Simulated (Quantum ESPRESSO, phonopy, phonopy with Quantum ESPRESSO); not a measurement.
**Grüneisen parameters and expansion of AlAs (F-43m)**

Which modes of AlAs drive its thermal expansion?

What experiment has found for this phase:
- heat capacity C_P per formula unit 45.8 J/mol/K and bulk modulus 77 GPa near room temperature (given in “High-Throughput Prediction of Finite-Temperature Properties using the Quasi-Harmonic Approximation”, 2016, arXiv:1603.06924)

Program: Quantum ESPRESSO 7.5. Level of theory: DFT LDA, scalar-relativistic, plane waves, GBRV ultrasoft pseudopotentials. Results are calculated unless marked as measured.

## Step 1: The starting structure

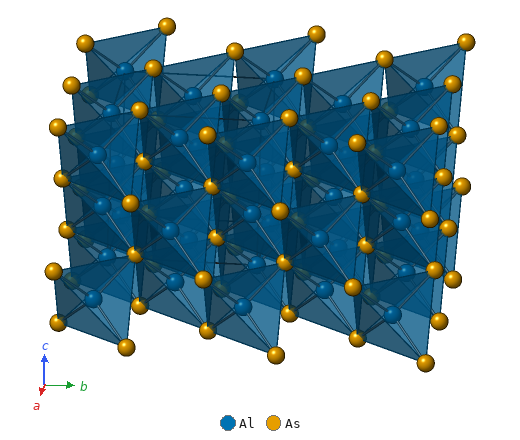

The starting structure, seen slightly off an axis (aluminium blue, arsenic orange). 2×2×1 cells are drawn. This picture shows the conventional cell, with its axes. Some periodic images of atoms are drawn too.

## Step 2: Probe on a coarse mesh

Before spending time, one coarse run tells the gap and the pressure of the starting cell.

The input, probe.in:

```
&control
   calculation = 'scf'
   prefix = 'x'
   outdir = './tmp'
   pseudo_dir = './pseudo'
   tprnfor = .true.
   tstress = .true.
   verbosity = 'high'
/
&system
   ibrav = 0
   nat = 2
   ntyp = 2
   ecutwfc = 40.0
   ecutrho = 240.0
   occupations = 'smearing'
   smearing = 'gaussian'
   degauss = 0.01
/
&electrons
   conv_thr = 1.0d-07
   mixing_beta = 0.7
   electron_maxstep = 100
/
ATOMIC_SPECIES
 Al     26.9815  Al.upf
 As     74.9216  As.upf
CELL_PARAMETERS angstrom
     0.000000000    2.830400000    2.830400000
     2.830400000    0.000000000    2.830400000
     2.830400000    2.830400000    0.000000000
ATOMIC_POSITIONS crystal
 Al     0.000000000   0.000000000   0.000000000
 As     0.250000000   0.250000000   0.250000000
K_POINTS automatic
 6 6 6 0 0 0
```

Launch:

```console
$ OMP_NUM_THREADS=1 mpirun -n 8 pw.x -nk 8 -in probe.in > probe.out
```

Then come: finding the static equilibrium; ground state at this cell; born charges and dielectric tensor; forces on a displaced cell; lattice dynamics at this volume, V/V0 1; self-consistent run, V/V0 1.015; zone-centre response; A displaced supercell; lattice dynamics at this volume, V/V0 1.015; self-consistent run, V/V0 0.985; lattice dynamics at this volume, V/V0 0.985; ground state at this cell, V/V0 1.03; lattice dynamics at this volume, V/V0 1.03; self-consistent run, V/V0 0.97; phonons, V/V0 0.97; ground state at this cell, V/V0 1.05; phonons, V/V0 1.05; mode Grüneisen parameters; free-energy fit. Settings of the main run: cutoff 40 Ry, 6×6×6 k-mesh, fixed occupations, 2×2×2 supercell, supercell k mesh 3×3×3, displacement 0.02 Å.

Q: Predict the volume expansion coefficient at 300 K.

Near room temperature AlAs expands by 8.35 × 10⁻⁶/K in volume by LDA, with C_P = 22.0 J/(mol K) per mole of atoms and B_T = 72.8 GPa. At low temperature the volume shrinks on warming, because modes with negative Grüneisen parameters outweigh the rest; the coefficient turns positive near 130 K. The q-mesh is coarse, and the expansion can converge slowly with it.

```
volume expansion coefficient at 300 K  : 8.35 1e-6/K
isothermal bulk modulus at 300 K       : 72.81 GPa
C_P at 300 K                           : 21.97 J/mol-atom/K
Grüneisen parameter at 300 K           : 0.375
mean mode Grüneisen parameter at 300 K : 0.351
```

C_P at room temperature is 88 % of the classical 3R an atom, so the stiffest modes are still partly frozen out. A measured bulk modulus near room temperature is 77 GPa (arXiv:1603.06924); the calculated 72.8 GPa differs by -5 %. The table does not say whether its value is isothermal or adiabatic. A measured heat capacity per formula unit near room temperature is 45.8 J/mol/K (arXiv:1603.06924); the calculated 43.9 J/mol/K differs by -4 %. The heat-capacity-weighted Grüneisen parameter goes from -0.929 at 50 K to 0.438 at 800 K; 33 % of the modes stiffen on expansion. Weighting γ by the density of states and each mode's heat capacity at 300 K, the lowest third of the frequency range (cuts at 130 and 270 cm⁻¹) pulls the cell inward, while the rest pushes it outward. Among the labelled points γ is largest for branch 4 at X (332 cm⁻¹, 1.7) and most negative for branch 1 at X (94.2 cm⁻¹, -1.8). The supercell is small: only its own wavevectors are exact, and branches between them are interpolated and can be misplaced.

Wall times in the study that this comes from, which may hold more runs than are used here (LDA, AlAs, cutoff 40 Ry), on shared hosts:

| program | run | atoms | k-mesh | supercell | hardware | runs | wall time |
| --- | --- | --- | --- | --- | --- | --- | --- |
| Quantum ESPRESSO's pw.x | SCF | 2 | 6×6×6 | – | 8 MPI ranks of Arm Neoverse V1 | 1 | 1.4 s |
| Quantum ESPRESSO's pw.x | cell relaxation | 2 | 8×8×8 | – | 8 MPI ranks of Arm Neoverse V1 | 1 | 5.3 s |
| Quantum ESPRESSO's pw.x | SCF | 2 | 8×8×8 | – | 8 MPI ranks of Arm Neoverse V1 | 6 | 1.8 to 2.6 s each |
| Quantum ESPRESSO's ph.x | phonons by linear response | 2 | 8×8×8 | – | 8 MPI ranks of Arm Neoverse V1 | 6 | 17 to 19 s each |
| Quantum ESPRESSO's pw.x | SCF | 16 in the unit cell | 3×3×3 | 2×2×2 | 4 MPI ranks of Arm Neoverse V1 | 7 | 53 to 66 s each |

Each time is that of one step. Some steps read the files of earlier runs, which need not all be listed here.

[Logs are printed without paths, hosts, clocks, repeated set-up lines and the standing remarks that a program may print on its own settings, such as how far it seeks lower states.]

[Hosts, paths, dates, database ids (printed as entryN), source tags and the programs' standing remarks are cut or masked in the printed files.]

[A step with changed settings may run another functional than the one named; its input shows which.]

[Pressures of single members of a volume series are the stress at the run's cutoff; with an incomplete basis they can lie off −dE/dV of the same runs, and they are not shown converged.]
